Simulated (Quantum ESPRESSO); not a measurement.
**Near-edge structure at the Ti K edge of TiCl3 (P-31m)**

What does one-electron theory with a core hole give for the Ti K edge of TiCl3 (P-31m)?

Main program and level: Quantum ESPRESSO 7.5; X-ray absorption near-edge structure, plane-wave PAW PBEsol, one-electron final states by a Lanczos continued fraction.

**1. Set-up**

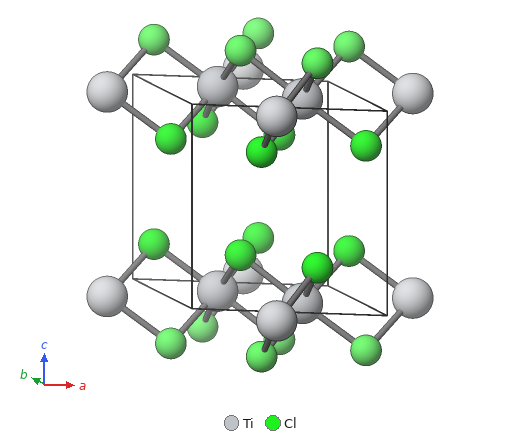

The cell as given, slightly off an axis (titanium light grey, chlorine green). Some periodic images of atoms are drawn too.

As a file:

```cif
data_structure
_symmetry_space_group_name_H-M 'P-31m'
_symmetry_Int_Tables_number 162
_cell_length_a 6.1385
_cell_length_b 6.1385
_cell_length_c 6.3500
_cell_angle_alpha 90.000
_cell_angle_beta 90.000
_cell_angle_gamma 120.000
_cell_volume 207.22
loop_
_atom_site_label
_atom_site_type_symbol
_atom_site_symmetry_multiplicity
_atom_site_Wyckoff_symbol
_atom_site_fract_x
_atom_site_fract_y
_atom_site_fract_z
_atom_site_occupancy
Ti1 Ti 2 c 0.33333 0.66667 0.00000 1
Cl1 Cl 6 k 0.00000 0.64304 0.22193 1
```

**2. Ground state of the crystal**

The ground state comes first: it tells whether the system has a gap, which decides how the excited electron is treated.

The input, scf.in:

```
&control
   calculation='scf', prefix='x', pseudo_dir='../pp', outdir='tmp', tprnfor=.true.
/
&system
   ibrav=0, nat=8, ntyp=3, nbnd=31
   ecutwfc=45, ecutrho=310
   occupations='smearing', smearing='mv', degauss=0.015
/
&electrons
   conv_thr=8.0e-08, electron_maxstep=120
   mixing_beta=0.5
/
ATOMIC_SPECIES
Ti3 1.0 Ti.pbesol-nx-kjpaw.UPF
Ti 1.0 Ti.pbesol-nx-kjpaw.UPF
Cl 1.0 Cl.pbesol-nl-kjpaw.UPF
CELL_PARAMETERS angstrom
  6.13847673 0.00000000 0.00000000
  -3.06923837 5.31607679 0.00000000
  0.00000000 0.00000000 6.35003800
ATOMIC_POSITIONS crystal
Ti3  0.33333333 0.66666667 0.00000000
Ti   0.66666667 0.33333333 0.00000000
Cl   0.00000000 0.64304001 0.22192900
Cl   0.64304001 0.00000000 0.22192900
Cl   0.35695999 0.00000000 0.77807100
Cl   0.00000000 0.35695999 0.77807100
Cl   0.35695999 0.35695999 0.22192900
Cl   0.64304001 0.64304001 0.77807100
K_POINTS automatic
5 5 4 0 0 0
```

The input, Ti.pbesol-nx-kjpaw.ld1.in:

```
&input
   title='Ti', zed=22., rel=1, iswitch=3, dft='PBESOL',
   config='[Ar] 4s2 4p0 3d2'
/
&inputp
   file_pseudopw='Ti.pbesol-nx-kjpaw.UPF', author='',
   lpaw=.true.,
   pseudotype=3,
   lloc=-1,
   rcloc=2.55,
   which_augfun='PSQ',
   rmatch_augfun_nc=.true.,
   nlcc=.true.,
   new_core_ps=.true.,
   rcore=1.3,
   tm=.true.,
   lgipaw_reconstruction=.true., use_paw_as_gipaw=.true.
/
6
4S  1  0  2.00  0.00  2.00  2.75  0.0
4S  1  0  0.00  3.00  2.00  2.75  0.0
4P  2  1  0.00  0.00  2.00  2.75  0.0
4P  2  1  0.00  3.00  2.00  2.75  0.0
3D  3  2  2.00  0.00  1.20  2.30  0.0
3D  3  2  0.00  0.30  1.20  2.30  0.0
```

The input, Cl.pbesol-nl-kjpaw.ld1.in:

```
&input
   title='Cl', zed=17., rel=1, iswitch=3, dft='PBESOL',
   config='[Ne] 3s2 3p5 3d-1'
/
&inputp
   file_pseudopw='Cl.pbesol-nl-kjpaw.UPF', author='',
   lpaw=.true.,
   pseudotype=3,
   lloc=2,
   which_augfun='PSQ',
   rmatch_augfun_nc=.true.,
   nlcc=.true.,
   new_core_ps=.true.,
   rcore=1.3,
   tm=.true.,
   lgipaw_reconstruction=.true., use_paw_as_gipaw=.true.
/
5
3S  1  0  2.00  0.00  1.20  1.30  0.0
3S  1  0  0.00  6.20  1.20  1.30  0.0
3P  2  1  5.00  0.00  1.30  1.60  0.0
3P  2  1  0.00  3.20  1.30  1.60  0.0
3D  3  2  0.00  1.50  1.10  1.10  0.0
```

Run with:

```console
OMP_NUM_THREADS=1 mpirun --oversubscribe --bind-to none -np 4 pw.x -nk 4 -in scf.in > scf.out
```

Log:

```text
     [... banner and references ...]
using ibrav=0 with symmetry is DISCOURAGED, use correct ibrav instead

     G-vector sticks info
     --------------------

     Using Slab Decomposition

     bravais-lattice index     =            0
     lattice parameter (alat)  =      11.6000  a.u.
     unit-cell volume          =    1398.3787 (a.u.)^3
     number of atoms/cell      =            8
     number of atomic types    =            3
     number of electrons       =        50.00
     number of Kohn-Sham states=           31
     kinetic-energy cutoff     =      45.0000  Ry
     charge density cutoff     =     310.0000  Ry
     scf convergence threshold =      8.0E-08
     mixing beta               =       0.5000
     number of iterations used =            8  plain     mixing
     Exchange-correlation= SLA  PW   PSX  PSC
                           (   1   4  10   8   0   0   0)

     celldm(1)=  11.600040  celldm(2)=   0.000000  celldm(3)=   0.000000
     celldm(4)=   0.000000  celldm(5)=   0.000000  celldm(6)=   0.000000

     crystal axes: (cart. coord. in units of alat)
               a(1) = (   1.000000   0.000000   0.000000 )
               a(2) = (  -0.500000   0.866025   0.000000 )
               a(3) = (   0.000000   0.000000   1.034465 )

     reciprocal axes: (cart. coord. in units 2 pi/alat)
               b(1) = (  1.000000  0.577350 -0.000000 )
               b(2) = (  0.000000  1.154701  0.000000 )
               b(3) = (  0.000000 -0.000000  0.966683 )

     PseudoPot. #1 for Ti:     Pseudo is Projector augmented-wave + core cor, Zval =  4.0

     PseudoPot. #2 for Ti:     Pseudo is Projector augmented-wave + core cor, Zval =  4.0

     PseudoPot. #3 for Cl:     Pseudo is Projector augmented-wave + core cor, Zval =  7.0

     atomic species   valence    mass     pseudopotential
     Ti3               4.00     1.00000     Ti( 1.00)
     Ti                4.00     1.00000     Ti( 1.00)
     Cl                7.00     1.00000     Cl( 1.00)

      6 Sym. Ops. (no inversion) found

   Cartesian axes

     site n.     atom                  positions (alat units)
         1        Ti3    tau(   1) = (  -0.0000000   0.5773503   0.0000000  )
         2        Ti     tau(   2) = (   0.5000000   0.2886751   0.0000000  )
         3        Cl     tau(   3) = (  -0.3215200   0.5568890   0.2295777  )
         4        Cl     tau(   4) = (   0.6430400   0.0000000   0.2295777  )
         5        Cl     tau(   5) = (   0.3569600   0.0000000   0.8048870  )
         6        Cl     tau(   6) = (  -0.1784800   0.3091364   0.8048870  )
         7        Cl     tau(   7) = (   0.1784800   0.3091364   0.2295777  )
         8        Cl     tau(   8) = (   0.3215200   0.5568890   0.8048870  )

     number of k points=    17  Marzari-Vanderbilt smearing, width (Ry)=  0.0150
                       cart. coord. in units 2pi/alat
        k(    1) = (   0.0000000   0.0000000   0.0000000), wk =   0.0200000
        k(    2) = (   0.0000000   0.0000000   0.2416709), wk =   0.0400000
        k(    3) = (   0.0000000   0.0000000  -0.4833417), wk =   0.0200000
        k(    4) = (   0.0000000   0.2309401   0.0000000), wk =   0.1200000
        k(    5) = (   0.0000000   0.2309401   0.2416709), wk =   0.2400000
[...]
k(   15) = (   0.2000000   0.5773503  -0.4833417), wk =   0.1200000
        k(   16) = (  -0.2000000  -0.3464102   0.2416709), wk =   0.1200000
        k(   17) = (  -0.2000000  -0.5773503   0.2416709), wk =   0.1200000

     Dense  grid:   128959 G-vectors     FFT dimensions: (  72,  72,  72)

     Smooth grid:    57021 G-vectors     FFT dimensions: (  50,  50,  54)

     Initial potential from superposition of free atoms

     starting charge      49.9972, renormalised to      50.0000
     Starting wfcs are   42 randomized atomic wfcs
     Checking if some PAW data can be deallocated...

     per-process dynamical memory:   111.3 Mb

     Self-consistent Calculation

     iteration #  1     ecut=    45.00 Ry     beta= 0.50
     Davidson diagonalization with overlap
     ethr =  1.00E-02,  avg # of iterations =  2.0

     Threshold (ethr) on eigenvalues was too large:
     Diagonalizing with lowered threshold

     Davidson diagonalization with overlap
     ethr =  3.65E-04,  avg # of iterations =  3.9

     total energy              =    -639.68034122 Ry
     estimated scf accuracy    <       0.21433917 Ry

     iteration #  2     ecut=    45.00 Ry     beta= 0.50
     Davidson diagonalization with overlap
     ethr =  4.29E-04,  avg # of iterations =  3.1

     total energy              =    -639.69315869 Ry
     estimated scf accuracy    <       0.22886153 Ry

     iteration #  3     ecut=    45.00 Ry     beta= 0.50
     Davidson diagonalization with overlap
     ethr =  4.29E-04,  avg # of iterations =  2.0

     total energy              =    -639.71941031 Ry
     estimated scf accuracy    <       0.12383854 Ry

     iteration #  4     ecut=    45.00 Ry     beta= 0.50
     Davidson diagonalization with overlap
     ethr =  2.48E-04,  avg # of iterations =  6.0

     total energy              =    -639.72637890 Ry
     estimated scf accuracy    <       0.64858704 Ry

     iteration #  5     ecut=    45.00 Ry     beta= 0.50
[...]
total energy              =    -639.74212754 Ry
     estimated scf accuracy    <       0.01469837 Ry

[...]
total energy              =    -639.74524592 Ry
[...]
iteration # 11     ecut=    45.00 Ry     beta= 0.50
     Davidson diagonalization with overlap
     ethr =  1.37E-08,  avg # of iterations =  5.4

     total energy              =    -639.74524676 Ry
     estimated scf accuracy    <       0.00000289 Ry

     iteration # 12     ecut=    45.00 Ry     beta= 0.50
     Davidson diagonalization with overlap
     ethr =  5.77E-09,  avg # of iterations =  2.3

     total energy              =    -639.74524723 Ry
     estimated scf accuracy    <       0.00000008 Ry

     iteration # 13     ecut=    45.00 Ry     beta= 0.50
     Davidson diagonalization with overlap
     ethr =  1.67E-10,  avg # of iterations =  3.9

     End of self-consistent calculation

          k = 0.0000 0.0000 0.0000 (  7153 PWs)   bands (ev):

   -13.0493 -12.3459 -12.2006 -12.2006 -12.1542 -12.1542  -2.4922  -2.4201
    -1.7069  -1.7069  -1.6497  -1.6497  -1.3176  -1.2087  -1.2087  -0.8026
    -0.5974  -0.5974  -0.0400   0.2934   0.2934   0.4867   0.7143   0.7143
     3.8839   3.8839   3.9079   3.9940   4.1686   4.1686   5.5640

     [... bands of 16 further k-points ...]

     the Fermi energy is     3.7199 ev

!    total energy              =    -639.74524724 Ry
     total all-electron energy =     -8942.132925 Ry
     estimated scf accuracy    <       0.00000003 Ry
     smearing contrib. (-TS)   =      -0.00878673 Ry
     internal energy E=F+TS    =    -639.73646052 Ry

     The total energy is F=E-TS. E is the sum of the following terms:
     one-electron contribution =     -40.71410955 Ry
     hartree contribution      =      44.61131999 Ry
     xc contribution           =     -81.03563968 Ry
     ewald contribution        =    -149.81283053 Ry
     one-center paw contrib.   =    -412.78520075 Ry

     convergence has been achieved in  13 iterations

     Forces acting on atoms (cartesian axes, Ry/au):

     atom    1 type  1   force =    -0.00000000   -0.00000000    0.00000000
     atom    2 type  2   force =    -0.00000000   -0.00000000    0.00000000
     atom    3 type  3   force =     0.00120257   -0.00209324   -0.00833317
     atom    4 type  3   force =    -0.00241408    0.00000516   -0.00833317
     atom    5 type  3   force =     0.00241408    0.00000516    0.00833317
     atom    6 type  3   force =    -0.00121151    0.00208807    0.00833317
     atom    7 type  3   force =     0.00121151    0.00208807   -0.00833317
     atom    8 type  3   force =    -0.00120257   -0.00209324    0.00833317

     Total force =     0.021251     Total SCF correction =     0.000244

     XML data file, charge density, pseudopotentials, collected wavefunctions

=------------------------------------------------------------------------------=
   JOB DONE.
=------------------------------------------------------------------------------=
```

Elapsed: 36 s, on 4 MPI ranks of Intel Xeon at 2.60GHz (Ice Lake), shared host; peak memory 0.25 GiB.

Absorbing atoms carry a label of their own (element plus a letter or digit), as the spectrum program needs them as separate species.

The mesh shows no gap, so the system is treated as a metal and the core electron is put at the Fermi level (neutral cell).

**3. Spectrum without a core hole, Ti atom 1**

Without a hole the spectrum is the empty density of states of the right symmetry on the absorber, weighted by matrix elements. It needs only the small cell and serves as the baseline.

The absorber has 6 Cl at 2.43 Å (octahedral, site symmetry 32).

The input, xspectra.in:

```
&input_xspectra
   calculation='xanes_dipole', edge='K'
   prefix='x', outdir='tmp', xiabs=1, xe0=3.7199
   xonly_plot=.false., x_save_file='xanes.sav'
   xniter=3000, xcheck_conv=20, xerror=0.005
   xcoordcrys=.false., xepsilon(1)=1, xepsilon(2)=0, xepsilon(3)=0
/
&plot
   xnepoint=413, xemin=-10, xemax=45, terminator=.true., cut_occ_states=.true.
   xgamma=0.4
/
&pseudos
   filecore='../Ti.wfc'
/
&cut_occ
   cut_desmooth=0.1, cut_stepl=0.05, cut_stepu=0.05, cut_ierror=1e-5
/
5 5 4 0 0 0
```

Run with:

```console
OMP_NUM_THREADS=1 mpirun --oversubscribe --bind-to none -np 4 xspectra.x -nk 4 -in xspectra.in > xspectra.out
```

Log:

```text
     [... banner and references ...]
Reading input_file

     calculation: xanes_dipole

     xepsilon  [cartesian coordinates]:   1.000000   0.000000   0.000000

     xonly_plot: FALSE
        => complete calculation: Lanczos + spectrum plot

     filecore (core-wavefunction file): ../Ti.wfc

     main plot parameters:
        cut_occ_states: TRUE
        gamma_mode:  constant
        -> using xgamma [eV]:  0.40
        xemin [eV]: -10.00
        xemax [eV]:  45.00
        xnepoint:  413
        xe0 [eV]:   3.719900 (energy zero read in input file)

[...]
Results of STEP 1 successfully written in x_save_file
     x_save_file name:
     ->  xanes.sav
     x_save_file version:  2

     ... End STEP 1 ...

     ... Begin STEP 2 ...

     The spectrum is calculated using the following parameters:
        xe0 [eV]:    3.7199
        the occupied states are elimintate from the spectrum
        xemin [eV]: -10.00
        xemax [eV]:  45.00
        xnepoint:  413
        constant broadening parameter [eV]:    0.400
        Core level energy [eV]:  -4966.
         (from electron binding energy of neutral atoms in X-ray data booklet)

     Cross-section successfully written in xanes.dat

     ... End STEP 2 ...

                                END JOB XSpectra
```

The job ended after 2.2 min (4 MPI ranks; peak memory 0.2 GiB).

The Ti K spectrum, Ti atom 1, no core hole (energy from the energy zero of the input (xe0, at the border of filled and empty states); intensity scaled to a mean of 1 over the first 20 eV; the points at xe0, where the cut of filled states can leave a spike, are interpolated; polarised curves are means over the symmetry-equivalent atoms):

```
E (eV)  isotropic  ε ⊥ c  ε ∥ c
  -2.0       0.02   0.02   0.02
  -0.5       0.04   0.04   0.03
   1.0       0.05   0.05   0.04
   2.5       0.06   0.07   0.06
   4.0       0.12   0.12   0.11
   5.5       0.63   0.68   0.54
   7.0       1.22   1.15   1.36
   8.5       1.87   1.95   1.72
  10.0       2.07   2.35   1.51
  11.5       1.14   0.96   1.51
  13.0       1.24   1.08   1.57
  14.5       0.99   0.94   1.09
  16.0       0.94   0.98   0.85
  17.5       1.20   1.23   1.15
  19.0       1.50   1.53   1.44
  20.5       1.53   1.49   1.62
  22.0       1.34   1.38   1.27
  23.5       1.10   1.23   0.85
  25.0       1.31   1.33   1.26
  26.5       1.31   1.19   1.53
  28.0       1.60   1.45   1.90
  29.5       1.51   1.63   1.27
  31.0       1.31   1.43   1.06
```

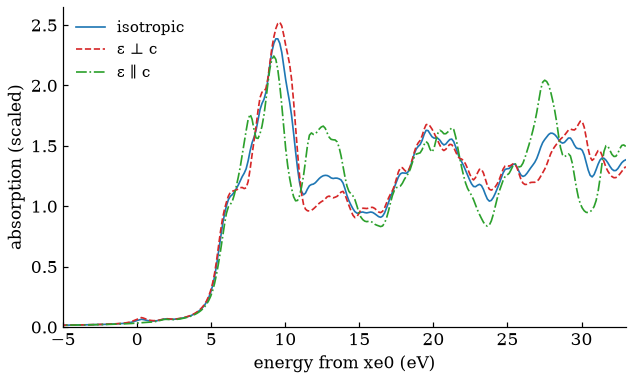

The Ti K edge, Ti atom 1, no core hole: main maxima at 9.5, 19.5 and 27.9 eV.

Main maxima below 30 eV (height): 9.5 eV (2.39), 19.5 eV (1.63), 21.2 eV (1.56), 25.5 eV (1.35), 27.9 eV (1.60) and 29.2 eV (1.56). A K edge sees empty p states. The first eV above the zero hold little dipole weight, as the lowest empty bands are of d character; the main edge, of 4p character, rises through 0.6 near 5 eV above the zero.

**4. Another broadening**

The final state's lifetime shortens with energy, so measured features broaden above the edge; the saved Lanczos coefficients are redrawn with a width that grows.

The input, xspectra_plot.in:

```
&input_xspectra
   calculation='xanes_dipole', edge='K'
   prefix='x', outdir='tmp', xiabs=1, xe0=3.7199
   xonly_plot=.true., x_save_file='xanes.sav'
   xniter=3000, xcheck_conv=20, xerror=0.005
   xcoordcrys=.false., xepsilon(1)=1, xepsilon(2)=0, xepsilon(3)=0
/
&plot
   xnepoint=413, xemin=-10, xemax=45, terminator=.true., cut_occ_states=.true.
   gamma_mode='variable', gamma_energy(1)=4, gamma_energy(2)=25, gamma_value(1)=0.47, gamma_value(2)=4
/
&pseudos
   filecore='../Ti.wfc'
/
&cut_occ
   cut_desmooth=0.1, cut_stepl=0.05, cut_stepu=0.05, cut_ierror=1e-5
/
5 5 4 0 0 0
```

Run with:

```console
OMP_NUM_THREADS=1 xspectra.x -in xspectra_plot.in > xspectra_plot.out
```

Log:

```text
     [... banner and references ...]
Reading input_file
     -------------------------------------------------------------------------

     calculation: xanes_dipole

     xonly_plot: TRUE
        => only the spectrum plot

     main plot parameters:
        cut_occ_states: TRUE
        gamma_mode:  variable
        -> first, constant up to point ( 4.00, 0.47) [eV]
        -> then, linear up to point (25.00, 4.00) [eV]
        -> finally, constant up to xemax
        xemin [eV]: -10.00
        xemax [eV]:  45.00
        xnepoint:  413
[...]
xemin [eV]: -10.00
        xemax [eV]:  45.00
        xnepoint:  413
        energy-dependent broadening parameter:
         -> first, constant up to point ( 4.00, 0.47) [eV]
         -> then, linear up to point (25.00, 4.00) [eV]
         -> finally, constant up to xemax
        Core level energy [eV]:  -4966.
         (from electron binding energy of neutral atoms in X-ray data booklet)

     Cross-section successfully written in xanes.dat

     -------------------------------------------------------------------------
                                END JOB XSpectra
     -------------------------------------------------------------------------
[key lines of the parts left out:]
Fermi level [eV]:   4.0761
```

Wall time 3.8 s (1 MPI rank); peak memory 0.05 GiB.

With a Lorentzian half width 0.47 eV up to 4 eV, rising linearly to 4 eV at 25 eV, the maxima are 9.2 eV (1.78), 20.2 eV (1.32) and 28.4 eV (1.32).

**5. Cell without a hole, the energy reference**

The photon energy needs a difference of total energies, so the cell and mesh of the coming hole run are first run without a hole.

The input, scf.in:

```
&control
   calculation='scf', prefix='x', pseudo_dir='../pp', outdir='tmp', tprnfor=.true.
/
&system
   ibrav=0, nat=8, ntyp=2, nbnd=31
   ecutwfc=45, ecutrho=310
   occupations='smearing', smearing='mv', degauss=0.015
/
&electrons
   conv_thr=8.0e-08, electron_maxstep=120
   mixing_beta=0.5
/
ATOMIC_SPECIES
Ti 1.0 Ti.pbesol-nx-kjpaw.UPF
Cl 1.0 Cl.pbesol-nl-kjpaw.UPF
CELL_PARAMETERS angstrom
  3.06923837 -5.31607679 0.00000000
  -3.06923837 -5.31607679 0.00000000
  0.00000000 0.00000000 -6.35003800
ATOMIC_POSITIONS crystal
Ti   0.66666667 0.66666667 0.00000000
Ti   0.33333333 0.33333333 0.00000000
Cl   0.35695999 0.00000000 0.77807100
Cl   0.64304001 0.35695999 0.77807100
Cl   0.35695999 0.64304001 0.22192900
Cl   0.64304001 0.00000000 0.22192900
Cl   0.00000000 0.64304001 0.77807100
Cl   0.00000000 0.35695999 0.22192900
K_POINTS automatic
5 5 4 0 0 0
```

Run with:

```console
OMP_NUM_THREADS=1 mpirun --oversubscribe --bind-to none -np 4 pw.x -nk 4 -in scf.in > scf.out
```

Log:

```text
     [... banner and references ...]
[banner, memory and clock lines left out]
using ibrav=0 with symmetry is DISCOURAGED, use correct ibrav instead

     G-vector sticks info

     bravais-lattice index     =            0
     lattice parameter (alat)  =      11.6000  a.u.
     unit-cell volume          =    1398.3787 (a.u.)^3
     number of atoms/cell      =            8
     number of atomic types    =            2
[...]
atom    1 type  1   force =     0.00000000    0.00000000    0.00000000
     atom    2 type  1   force =    -0.00000000   -0.00000000    0.00000000
     atom    3 type  2   force =     0.00121348   -0.00210180   -0.00837295
[...]
atom    7 type  2   force =     0.00121348    0.00210180   -0.00837295
     atom    8 type  2   force =    -0.00121348   -0.00210180    0.00837295

     Total force =     0.021354     Total SCF correction =     0.000175

     XML data file, charge density, pseudopotentials, collected wavefunctions
[key lines of the parts left out:]
!    total energy              =    -639.74524721 Ry
the Fermi energy is     3.7197 ev
convergence has been achieved in  10 iterations
```

Wall time 26 s (4 MPI ranks); peak memory 0.25 GiB.

Reference energy: -121663.916 eV with the cores included.

[end of part 1 of 4]

[Banner, clock and machine lines of the logs are left out without a mark of their own.]

[Logs are printed without paths, hosts, clocks, repeated set-up lines and the standing remarks that a program may print on its own settings, such as how far it seeks lower states.]

[Hosts, paths, dates, database ids (printed as entryN), source tags and the programs' standing remarks are cut or masked in the printed files.]

[Lists of maxima count a maximum above −3 eV only where it reaches 4 % of the highest in the window and stands out from its surroundings by 2 % of it (1.5 % where it reaches 55 %); shoulders and weaker maxima are passed over, and of the rest the first, up to two pre-edge ones and the few strongest are named.]
